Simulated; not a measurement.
# How the lattice of HfC takes up heat

HfC in the cubic space group Fm3̄m, a = 4.607 Å. The phonons behind the curve were computed with PBEsol from force constants that density-functional perturbation theory gave on 4 × 4 × 4 wavevectors (a plane-wave cutoff of 420 eV and 16 × 16 × 16 k-points), at the computed lattice constants.

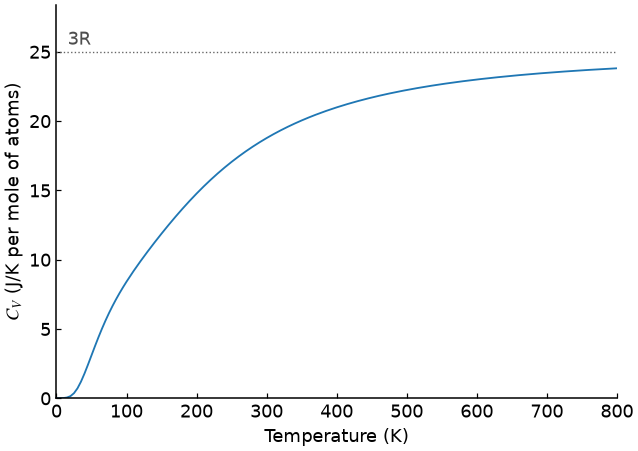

At 300 K the heat capacity is 18.8 J/K per mole of atoms, 75 % of the classical 3R = 24.9. It passes half of the classical value at 160 K. The highest phonon frequency is 697 cm⁻¹, which corresponds to 1002 K: far below that temperature the stiffest modes are hardly excited. The calculation is harmonic and at constant volume, so a measured heat capacity at constant pressure lies somewhat higher at high temperature.

Cost of the run (DFPT phonons, PBEsol, HfC, 2 atoms, k-mesh 16×16×16, cutoff 420 eV, q-mesh 4×4×4): 6.4 min of wall time on 4 threads of Arm Neoverse V2, shared host.
